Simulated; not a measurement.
# SrO: which phonons feel the volume

SrO, cubic, space group Fm3̄m (No. 225), with a = 5.064 Å. Phonons computed with LDA from force constants that density-functional perturbation theory gave on 4 × 4 × 4 wavevectors (a plane-wave cutoff of 420 eV and 8 × 8 × 8 k-points).

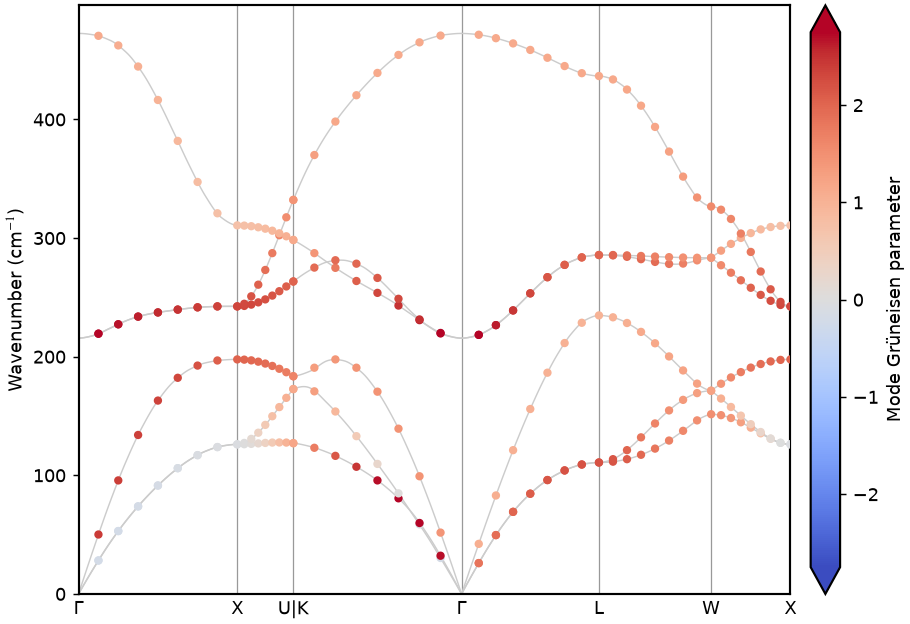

The Grüneisen parameter of a mode, −d ln ω / d ln V, tells how its frequency responds to a change of volume; here it comes from phonons at 98.5 and 101.5 % of the volume. Apart from Γ itself it runs on this path from −0.21 (between Γ and X, about 13 % of the way from Γ, 28.2 cm⁻¹) to 2.81 (between Γ and K, about 38 % of the way from Γ, 80.6 cm⁻¹). 8 % of the points are negative: these modes stiffen as the crystal expands, and where they dominate, at low temperature, they can make it contract on heating.

Run time: 41 s on 4 threads of Arm Neoverse V1, shared host (DFPT phonons, LDA, SrO, 2 atoms, k-mesh 8×8×8, cutoff 420 eV, q-mesh 4×4×4).
